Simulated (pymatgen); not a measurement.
# The Debye–Waller factor in a powder pattern: Ti₄Cu₂O

Ti₄Cu₂O, cubic, space group Fd3̄m (No. 227); a = 11.435 Å. The lines were computed for Cu Kα radiation (1.5418 Å) by kinematic theory, once with the atoms at rest and then with B factors that average 0.92 Å², 1.83 Å² and 3.67 Å². Each pattern is scaled to its strongest line; the right panel compares each line with its height for atoms at rest, relative to the line at the lowest angle.

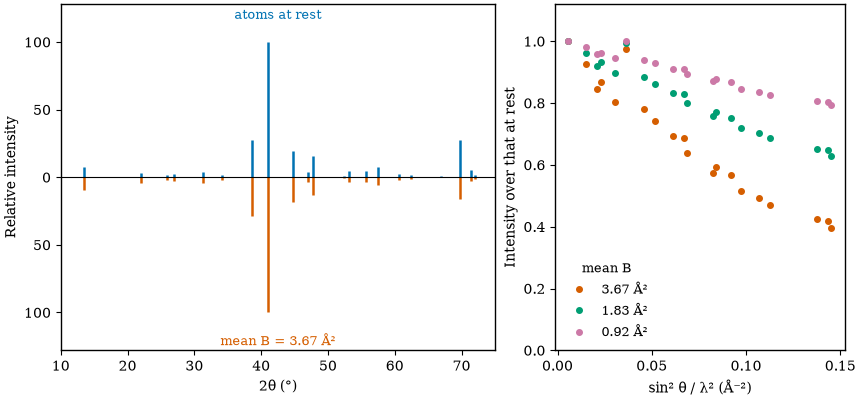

Thermal motion leaves every line where it is and weakens it by exp(−2B sin² θ/λ²), the more the higher the angle. (662) at 71.99°, the line at the highest angle that all runs share, keeps 40 % of its intensity when B averages 3.67 Å², measured against (111) at 13.41°. The formula with that mean B gives 36 %. The difference comes from the atoms' unlike B factors, which weigh differently in each line.

Measured cost of the runs behind these results (pymatgen, X-ray powder pattern, Ti4Cu2O): 4 runs, 2.4 to 2.8 s each, on 1 thread of Intel Xeon 6975P-C (Granite Rapids), shared host.
